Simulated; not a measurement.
**Run report: NaSbF₆, geometry relaxation (part 1 of 3)**

- system: NaSbF₆ (32 atoms in the cell)
- method: DFT, r2SCAN, plane-wave PAW, default files, scalar-relativistic, no spin polarisation

The structure derives from an entry of the Crystallography Open Database. It belongs to a series of runs on one base structure; here: functional r2SCAN, ions relaxed at fixed cell. Figures and captions count atoms from 1; the log counts them from 0 in places.

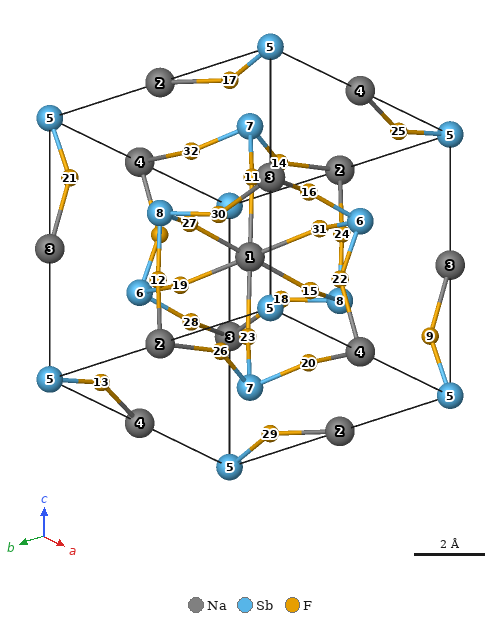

The input geometry (ball-and-stick view of the cell of the calculation, seen at an oblique angle; atoms are numbered from 1 in the order of the input).

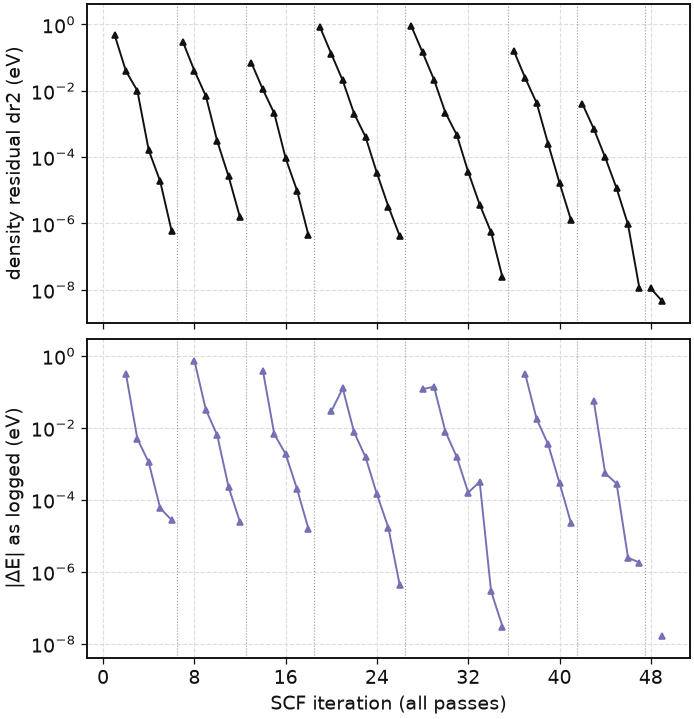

Convergence of the self-consistent field: density residual dr2 and size of the energy change against the SCF iteration. Dotted lines part the SCF passes that the log prints in full.

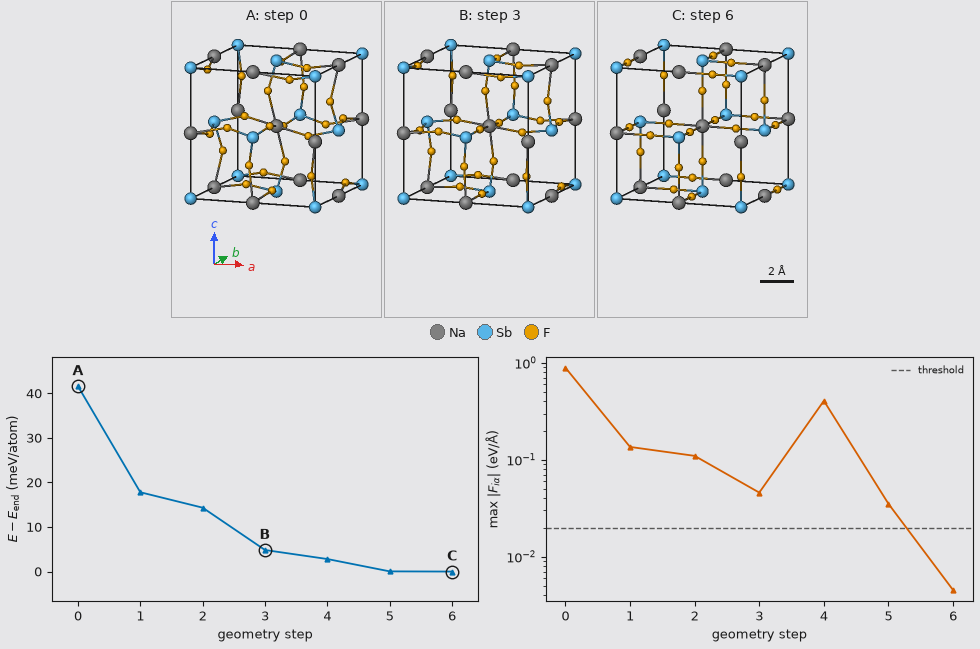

Frames of the relaxation (ball-and-stick view of the cell of the calculation, seen slightly off an axis) above the curves, on which the letters mark them (the first geometry is step 0 here and step 1 in the log).

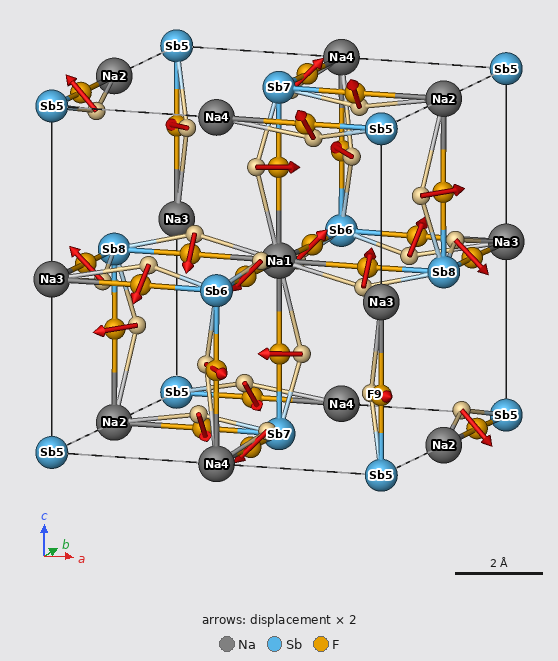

Start (faint) and end (solid) with the displacements as red arrows, magnified 2 times (ball-and-stick view of the cell of the calculation, seen slightly off an axis). After 6 geometry steps the energy has fallen by 41.6 meV per atom. The largest force component goes from 0.89 to 0.0045 eV/Å. The largest moves, 0.57 Å, are those of 24 atoms (F9, F10, F11, F12 and others). Na and Sb stay in place. The cell doesn't change. Among the contacts that change: Na1–F11 2.323 → 2.205 Å, Sb5–F13 1.929 → 1.885 Å. Among the angles that change: Na3–F21–Sb5 148.1° → 179.3°, F9–Na3–F28 71.9° → 89.5°, F9–Na3–F16 108.1° → 90.5°. The space group stays Pa-3 (No. 205). (Atoms are counted from 1 in the order of the input.)

The input and output of the run follow.

## Input
```yaml
crystal:
  lattice:
    - [8.18, 0.0, 0.0]
    - [0.0, 8.18, 0.0]
    - [0.0, 0.0, 8.18]
  atoms:
    - { symbol: Na, position: [0.5, 0.5, 0.5] }
    - { symbol: Na, position: [0.0, 0.5, 0.0] }
    - { symbol: Na, position: [0.0, 0.0, 0.5] }
    - { symbol: Na, position: [0.5, 0.0, 0.0] }
    - { symbol: Sb, position: [0.0, 0.0, 0.0] }
    - { symbol: Sb, position: [0.5, 0.0, 0.5] }
    - { symbol: Sb, position: [0.5, 0.5, 0.0] }
    - { symbol: Sb, position: [0.0, 0.5, 0.5] }
    - { symbol: F, position: [0.95, 0.05, 0.225] }
    - { symbol: F, position: [0.55, 0.95, 0.725] }
    - { symbol: F, position: [0.45, 0.45, 0.775] }
    - { symbol: F, position: [0.05, 0.55, 0.275] }
    - { symbol: F, position: [0.225, 0.95, 0.05] }
    - { symbol: F, position: [0.725, 0.55, 0.95] }
    - { symbol: F, position: [0.775, 0.45, 0.45] }
    - { symbol: F, position: [0.275, 0.05, 0.55] }
    - { symbol: F, position: [0.05, 0.225, 0.95] }
    - { symbol: F, position: [0.95, 0.725, 0.55] }
    - { symbol: F, position: [0.45, 0.775, 0.45] }
    - { symbol: F, position: [0.55, 0.275, 0.05] }
    - { symbol: F, position: [0.05, 0.95, 0.775] }
    - { symbol: F, position: [0.45, 0.05, 0.275] }
    - { symbol: F, position: [0.55, 0.55, 0.225] }
    - { symbol: F, position: [0.95, 0.45, 0.725] }
    - { symbol: F, position: [0.775, 0.05, 0.95] }
    - { symbol: F, position: [0.275, 0.45, 0.05] }
    - { symbol: F, position: [0.225, 0.55, 0.55] }
    - { symbol: F, position: [0.725, 0.95, 0.45] }
    - { symbol: F, position: [0.95, 0.775, 0.05] }
    - { symbol: F, position: [0.05, 0.275, 0.45] }
    - { symbol: F, position: [0.55, 0.225, 0.55] }
    - { symbol: F, position: [0.45, 0.725, 0.95] }
kpoints:
  mp_grid: { grid: [3, 3, 3] }
scf:
  occupations: { method: fermi_dirac, width: 0.01 }
hamiltonian:
  xc: r2scan
  pseudopotentials: { kind: paw }
output:
  forces: true
  stress: true
  populations: true
  efg:
    quadrupole_moments_barn: { Na: 0.104, Sb: -0.543 }
    contact_densities: true
relax:
  f_tol: 0.02
  max_steps: 60
```

Run as:
```bash
dft run input.yaml --threads 4 --pin off --max-ram 8192MiB --backend cpu --events-out ev --progress --plain --runs-dir out
```

## Log
```
Warning: output.stress: scf.convergence.dr2_threshold = 1e-7 eV (the SCF's general default) is looser than the 3.2e-9 eV advised for a printed stress (1e-10 eV for each atom of the cell: 32). What an SCF threshold leaves in a stress goes as its square root, and in the free energy as the threshold itself, and one threshold admits the most on a small cell: of the crystals measured, under no hybrid functional and no lock of the moments, on runs that ended without the residual-converged pass, on stresses that held no estimate of that error, the worst erred by over 100 MPa in a component at 1e-7 eV an atom and by under 5 at 1e-10. Every solve of this run answers to scf.convergence.dr2_threshold, and the tensor of one is reported: a single SCF on the reported geometry and on this run's grids (its basis.xc_grid and basis.ecutrho_ratio typed), with scf.convergence.dr2_threshold at 3.2e-9 eV or tighter, prints it and tightens no other solve. Else set scf.convergence.dr2_threshold to 3.2e-9 eV or tighter. The threshold is an SCF's pass mark: one that does not reach it within its budget of iterations ends unconverged, or closes short of it on a stop that the run arms, and scf.convergence.dr2_threshold's page says what that costs each kind of run
Sb: output.efg is read without spin–orbit coupling, which moves field gradients at and beside such atoms by some per cent and up to a factor of two; PAW files take it under magnetization.noncollinear and magnetization.spin_orbit
Engine: dft, aarch64-unknown-linux-gnu
Pseudopotentials: kind: paw
Pseudopotential: Na, paw, valence charge 9, recommended cutoff 500 eV (meta_gga), Na.paw
Pseudopotential: Sb, paw, valence charge 15, recommended cutoff 500 eV (meta_gga), Sb.paw
Pseudopotential: F, paw, valence charge 7, recommended cutoff 500 eV (meta_gga), F.paw
Functional definition: r2SCAN
  parameter k0 = 0.174
  parameter k1 = 0.065
  parameter a1 = 4.9479
  exchange = r2scan_x(k0 = k0, k1 = k1, a1 = a1)
  correlation = r2scan_c
Crystal: 32 atoms, lattice volume = 547.343 Å³
Basis set: ecut = 500 eV, 13949 PW (Γ), exchange–correlation on 240×240×240 points (64 copies of the dense FFT grid, shifted against one another)
Bands: 164, of which v1, the nominal top of the filled ones, is band 132 counted from 1 (131 counted from 0)
Symmetry: 24 space group operations
Space group: Pa-3 (ITA 205), of the structure as read, at distance tolerance 8.2e-5 Å
k-points: 4 of 27
Non-local potential: Na, projectors of the file, l = 0: 3, l = 1: 2, l = 2: 1
Non-local potential: Sb, projectors of the file, l = 0: 2, l = 1: 2, l = 2: 2, l = 3: 2
Non-local potential: F, projectors of the file, l = 0: 2, l = 1: 2, l = 2: 1
PAW form: soft (Blöchl's): semilocal exchange-correlation on the pseudo side does not see the compensation charge
PAW frozen core: Na, regenerated for the run's functional (the file was generated under x = pbe(κ = 0.804, μ = 0.2195149727645171), c = pbe(β = 0.06672455060314922))
PAW frozen core: Sb, regenerated for the run's functional (the file was generated under x = pbe(κ = 0.804, μ = 0.2195149727645171), c = pbe(β = 0.06672455060314922))
PAW frozen core: F, regenerated for the run's functional (the file was generated under x = pbe(κ = 0.804, μ = 0.2195149727645171), c = pbe(β = 0.06672455060314922))
PAW one-centre angular grid: Na, 302 points (default); XC on 339 of its mesh's 2595 points in the sphere
PAW one-centre angular grid: Sb, 590 points (default); XC on 160 Gauss nodes
PAW one-centre angular grid: F, 302 points (default); XC on 160 Gauss nodes
Initial density: superposition of atomic densities (neutral atoms: chi_scale 0, normalization atom), corrected by the library's trained network
Initial wavefunctions: pseudopotential atomic-orbital guess
Functional: x = r2scan, c = r2scan; τ floored in thin density (d = 2e-4 eV/Å³)
SCF iter   1: F=—  HF=-51400.867643 eV  |F-HF|=—  |Δ(HF+E_count)|=         —  Δρ=9.92e-3  dr2=4.89e-1  dr2_τ=1.01e0  ethr=1.77e-3  ⟨swp⟩=5.2  Hψ=2531  notcnv=0  defer=53
preconditioner: auto → Resta (q_TF=auto, 2.416 Å⁻¹)  ε∞=2.2  [insulator: Δε(μ)=5.571 eV  Ē_g=22.855 eV  σ=0.010 eV  W_gap=1.00  n_scr=122 (ndim 8)  ℏωp=25.4 eV  f_vac=0.336  D(μ)=0.00/eV (n_scr^D=0)  ε∞_Penn≈2.2]
SCF iter   2: F=—  HF=-51401.184305 eV  |F-HF|=—  |Δ(HF+E_count)|=   3.17e-1  Δρ=4.60e-3  dr2=3.89e-2  dr2_τ=1.10e-2  ethr=1.85e-4  ⟨swp⟩=3.0  Hψ=1536  notcnv=0  defer=112
SCF iter   3: F=—  HF=-51401.189268 eV  |F-HF|=—  |Δ(HF+E_count)|=   4.96e-3  Δρ=1.80e-3  dr2=9.97e-3  dr2_τ=1.07e-3  ethr=1.47e-5  ⟨swp⟩=3.0  Hψ=1088  notcnv=0  defer=112
SCF iter   4: F=—  HF=-51401.188183 eV  |F-HF|=—  |Δ(HF+E_count)|=   1.08e-3  Δρ=2.46e-4  dr2=1.59e-4  dr2_τ=3.17e-5  ethr=3.78e-6  ⟨swp⟩=2.2  Hψ=833  notcnv=0  defer=112
SCF iter   5: F=—  HF=-51401.188242 eV  |F-HF|=—  |Δ(HF+E_count)|=   5.83e-5  Δρ=5.92e-5  dr2=1.86e-5  dr2_τ=2.02e-6  ethr=6.01e-8  ⟨swp⟩=2.0  Hψ=838  notcnv=0  defer=112
SCF iter   6: F=-51401.188271 eV  HF=-51401.188269 eV  |F-HF|=1.81e-6  |Δ(HF+E_count)|=   2.72e-5  Δρ=1.01e-5  dr2=5.97e-7  dr2_τ=4.63e-8  ethr=3.79e-9  ⟨swp⟩=4.0  Hψ=1968  notcnv=0
SCF 1 converged in 6 iterations: F = -51401.188271 eV  dr2 = 5.97e-7
  greatest PAW one-centre occupation: 1.000 electrons in one spin orbital (limit 2), on the Na atom at site 3 (counted from 0), in its partial waves of l = 0
relax step   1: F+E_penalty+E_count = -51401.18827075 eV  Δ(F+E_penalty+E_count) = +0.000e0 eV  max|allowed force component| = 8.916e-1 eV/Å  Δτ_max = 0.0000 Å  (6 SCF iters, dr2 threshold 1.00e-5 eV, accepted)
Initial density: handed on by an earlier stage of this run
Initial wavefunctions: those handed on with the density
iter 1 solved again at ethr=1.11e-4 eV; its pass at ethr=3.10e-3 eV (dr2=2.94e-1 eV) is discarded
SCF iter   1: F=—  HF=-51401.178324 eV  |F-HF|=—  |Δ(HF+E_count)|=         —  Δρ=1.64e-2  dr2=2.92e-1  dr2_τ=1.13e1  ethr=1.11e-4  ⟨swp⟩=1.2  Hψ=2227  notcnv=0  defer=112
preconditioner: auto → Resta (q_TF=auto, 2.416 Å⁻¹)  ε∞=2.2  [insulator: Δε(μ)=5.945 eV  Ē_g=22.922 eV  σ=0.010 eV  W_gap=1.00  n_scr=122 (ndim 8)  ℏωp=25.4 eV  f_vac=0.351  D(μ)=0.00/eV (n_scr^D=0)  ε∞_Penn≈2.2]
SCF iter   2: F=—  HF=-51401.911516 eV  |F-HF|=—  |Δ(HF+E_count)|=   7.33e-1  Δρ=6.91e-3  dr2=3.99e-2  dr2_τ=1.74e-2  ethr=1.11e-4  ⟨swp⟩=3.0  Hψ=1008  notcnv=0  defer=112
SCF iter   3: F=—  HF=-51401.943542 eV  |F-HF|=—  |Δ(HF+E_count)|=   3.20e-2  Δρ=2.67e-3  dr2=6.97e-3  dr2_τ=2.40e-3  ethr=1.51e-5  ⟨swp⟩=2.0  Hψ=976  notcnv=0  defer=112
SCF iter   4: F=—  HF=-51401.949715 eV  |F-HF|=—  |Δ(HF+E_count)|=   6.17e-3  Δρ=3.92e-4  dr2=3.02e-4  dr2_τ=6.09e-5  ethr=2.64e-6  ⟨swp⟩=2.0  Hψ=976  notcnv=0  defer=112
SCF iter   5: F=—  HF=-51401.949937 eV  |F-HF|=—  |Δ(HF+E_count)|=   2.22e-4  Δρ=9.04e-5  dr2=2.58e-5  dr2_τ=3.34e-6  ethr=1.14e-7  ⟨swp⟩=3.0  Hψ=1244  notcnv=0  defer=112
SCF iter   6: F=-51401.949963 eV  HF=-51401.949961 eV  |F-HF|=1.85e-6  |Δ(HF+E_count)|=   2.37e-5  Δρ=1.85e-5  dr2=1.50e-6  dr2_τ=1.11e-7  ethr=9.78e-9  ⟨swp⟩=4.0  Hψ=1823  notcnv=0
SCF 2 converged in 6 iterations: F = -51401.949963 eV  dr2 = 1.50e-6
[... from here on the iterations of each SCF are left out, up to the last one ...]
relax step   2: F+E_penalty+E_count = -51401.94996266 eV  Δ(F+E_penalty+E_count) = -7.617e-1 eV  max|allowed force component| = 1.357e-1 eV/Å  Δτ_max = 0.0869 Å  (6 SCF iters, dr2 threshold 4.97e-5 eV, accepted)
preconditioner: auto → Resta (q_TF=auto, 2.416 Å⁻¹)  ε∞=2.2  [insulator: Δε(μ)=6.194 eV  Ē_g=23.091 eV  σ=0.010 eV  W_gap=1.00  n_scr=122 (ndim 8)  ℏωp=25.4 eV  f_vac=0.356  D(μ)=0.00/eV (n_scr^D=0)  ε∞_Penn≈2.2]
SCF 3 converged in 6 iterations: F = -51402.060907 eV  dr2 = 4.32e-7
relax step   3: F+E_penalty+E_count = -51402.06090743 eV  Δ(F+E_penalty+E_count) = -1.109e-1 eV  max|allowed force component| = 1.097e-1 eV/Å  Δτ_max = 0.0468 Å  (6 SCF iters, dr2 threshold 1.15e-6 eV, accepted)
preconditioner: auto → Resta (q_TF=auto, 2.416 Å⁻¹)  ε∞=2.2  [insulator: Δε(μ)=6.018 eV  Ē_g=22.895 eV  σ=0.010 eV  W_gap=1.00  n_scr=122 (ndim 8)  ℏωp=25.4 eV  f_vac=0.358  D(μ)=0.00/eV (n_scr^D=0)  ε∞_Penn≈2.2]
SCF 4 converged in 8 iterations: F = -51402.364999 eV  dr2 = 4.11e-7
relax step   4: F+E_penalty+E_count = -51402.36499947 eV  Δ(F+E_penalty+E_count) = -3.041e-1 eV  max|allowed force component| = 4.586e-2 eV/Å  Δτ_max = 0.1884 Å  (8 SCF iters, dr2 threshold 7.53e-7 eV, accepted)
preconditioner: auto → Resta (q_TF=auto, 2.416 Å⁻¹)  ε∞=2.2  [insulator: Δε(μ)=5.798 eV  Ē_g=22.873 eV  σ=0.010 eV  W_gap=1.00  n_scr=122 (ndim 8)  ℏωp=25.4 eV  f_vac=0.355  D(μ)=0.00/eV (n_scr^D=0)  ε∞_Penn≈2.2]
SCF 5 converged in 9 iterations: F = -51402.429765 eV  dr2 = 2.33e-8
relax step   5: F+E_penalty+E_count = -51402.42976487 eV  Δ(F+E_penalty+E_count) = -6.477e-2 eV  max|allowed force component| = 4.059e-1 eV/Å  Δτ_max = 0.1978 Å  (9 SCF iters, accepted)
preconditioner: auto → Resta (q_TF=auto, 2.416 Å⁻¹)  ε∞=2.2  [insulator: Δε(μ)=6.264 eV  Ē_g=23.279 eV  σ=0.010 eV  W_gap=1.00  n_scr=122 (ndim 8)  ℏωp=25.4 eV  f_vac=0.358  D(μ)=0.00/eV (n_scr^D=0)  ε∞_Penn≈2.2]
SCF 6 converged in 6 iterations: F = -51402.518457 eV  dr2 = 1.27e-6
relax step   6: F+E_penalty+E_count = -51402.51845727 eV  Δ(F+E_penalty+E_count) = -8.869e-2 eV  max|allowed force component| = 3.509e-2 eV/Å  Δτ_max = 0.0719 Å  (6 SCF iters, dr2 threshold 2.88e-5 eV, accepted)
preconditioner: auto → Resta (q_TF=auto, 2.416 Å⁻¹)  ε∞=2.2  [insulator: Δε(μ)=6.342 eV  Ē_g=23.359 eV  σ=0.010 eV  W_gap=1.00  n_scr=122 (ndim 8)  ℏωp=25.4 eV  f_vac=0.358  D(μ)=0.00/eV (n_scr^D=0)  ε∞_Penn≈2.2]
SCF 7 converged in 6 iterations: F = -51402.519829 eV  dr2 = 1.09e-8
  greatest PAW one-centre occupation: 1.000 electrons in one spin orbital (limit 2), on the Na atom at site 2 (counted from 0), in its partial waves of l = 0
relax step   7: F+E_penalty+E_count = -51402.51982891 eV  Δ(F+E_penalty+E_count) = -1.372e-3 eV  max|allowed force component| = 4.522e-3 eV/Å  Δτ_max = 0.0129 Å  (6 SCF iters, accepted)
NSCF: frozen V_eff on 4 k-points
the band table was solved once a step of the walk had ended and its energy, with any forces and stress, was formed, with the checks that follow a solve (3109 applications of the Hamiltonian). They found nothing against the state; the energy, forces and stress were not computed again (output.eigenvalues in the input reference)
iter 1 solved again at ethr=4.13e-12 eV; its pass at ethr=3.10e-3 eV (dr2=1.09e-8 eV) is discarded
SCF iter   1: F=—  HF=-51402.519829 eV  |F-HF|=—  |Δ(HF+E_count)|=         —  Δρ=2.00e-6  dr2=1.09e-8  dr2_τ=3.00e-9  ethr=4.13e-12  ⟨swp⟩=1.0  Hψ=1826  notcnv=0
preconditioner: auto → Resta (q_TF=auto, 2.416 Å⁻¹)  ε∞=2.2  [insulator: Δε(μ)=6.346 eV  Ē_g=23.348 eV  σ=0.010 eV  W_gap=1.00  n_scr=122 (ndim 8)  ℏωp=25.4 eV  f_vac=0.359  D(μ)=0.00/eV (n_scr^D=0)  ε∞_Penn≈2.2]
SCF iter   2: F=-51402.519829 eV  HF=-51402.519829 eV  |F-HF|=1.14e-8  |Δ(HF+E_count)|=   1.63e-8  Δρ=1.14e-6  dr2=4.46e-9  dr2_τ=6.38e-10  ethr=4.12e-12  ⟨swp⟩=2.2  Hψ=1201  notcnv=0
SCF 8 converged in 2 iterations: F = -51402.519829 eV  dr2 = 4.46e-9
NSCF: frozen V_eff on 4 k-points
the band table was solved once a step of the walk had ended and its energy, with any forces and stress, was formed, with the checks that follow a solve (2301 applications of the Hamiltonian). They found nothing against the state; the energy, forces and stress were not computed again (output.eigenvalues in the input reference)
SCF converged after 2 iterations
Free energy (F): -51402.519829 eV
Harris-Foulkes:  -51402.519829 eV  (|F-HF|=1.14e-8)
Internal energy: -51402.519829 eV  (E = F + TS)
E sigma→0 (E₀):  -51402.519829 eV
Fermi energy:    1.005079 eV
--- Per-component energies (eV) ---
  E_band       = -3748.287007
  E_kinetic    = 6319.572134
  E_local      = -34004.704745  (includes V_loc(G=0)·N_el)
  E_nonlocal   = 3713.356815
  E_hartree    = 13687.572549
  E_xc         = -2548.974296
  E_vxc        = -3411.376103  (∫ρ·V_xc dr)
  E_paw        = -24407.001478  (= ΣΔE_a)
  E_vpaw       = -3995.222441  (= ΣTr[D̂ρ^β])
  E_aug_tail   = 0.024878  (compensation charges beyond the density's cutoff)
  E_vtau       = 254.917709  (kinetic-family band-sum trace: ∫τ·v_τ [+ j·A + Jᵃ·Aᵃ] dr)
  E_ewald      = -14163.531367
  E_core_change = 1.165682  (= ΣΔE_core)
  E_smearing   = -0.000000  (= −TS)
  E_closure    = -0.000000  (closes the sum)
  Σ components = -51402.519829   (vs F -51402.519829, Δ=0.00e0)
```

Cost: the run behind this (32 atoms in its input) needed 2.7 min of wall time on 4 threads of Arm Neoverse N1, with a peak memory of 3 GiB. The host was shared, and the program was a development build.
